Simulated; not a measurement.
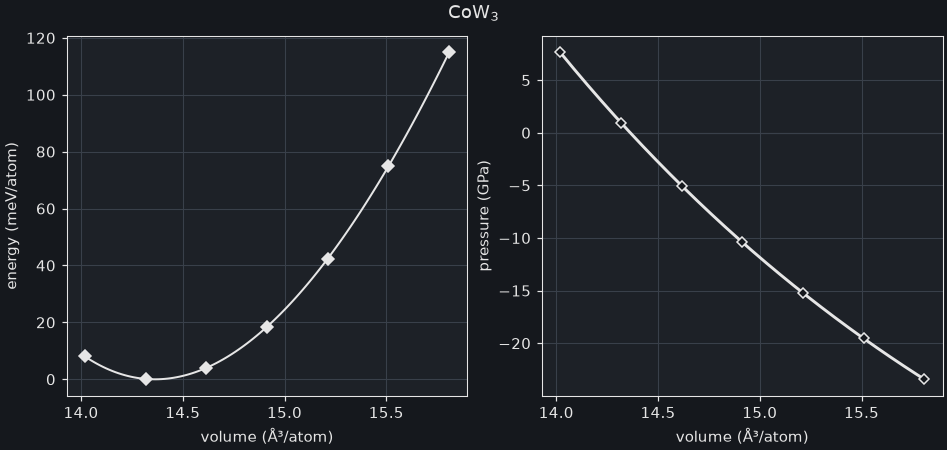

The plot gives the computed energy and pressure against volume for CoW₃, space group Pm-3m (No. 221).

Cell as given: a = 3.907 Å, b = 3.907 Å, c = 3.907 Å, α = 90.00°, β = 90.00°, γ = 90.00°; 4 atoms.

Computed with an electronic-structure code: all-electron LAPW DFT, collinear spins; energies at scaled volumes of the given cell, shape and fractions fixed, counted from the fit's minimum, third-order Birch-Murnaghan fit. Level: PBEsol, collinear spin.

k mesh 7×7×7; occupations Fermi–Dirac; smearing width 0.05 eV; potentials all electron LAPW, scalar relativistic; program settings basis error eV/atom 0.001.

> How stiff is the solid, and where is its volume at rest?

A third-order Birch–Murnaghan fit gives V0 = 14.36 Å³/atom, B0 = 300 GPa and B′ = 4.2.

> What does the pressure do across the range?

It falls from 7.65 GPa at volume 14.02 Å³/atom to −23.43 GPa at 15.81 Å³/atom, and changes sign near 14.37 Å³/atom.

Keep in mind: the program warns: seeded moment not kept.

The PBEsol equation of state behind this (4 atoms in its input) took 4.4 min of wall time on 4 threads of Arm Neoverse V1. The host was shared with other jobs. The program was a development build.
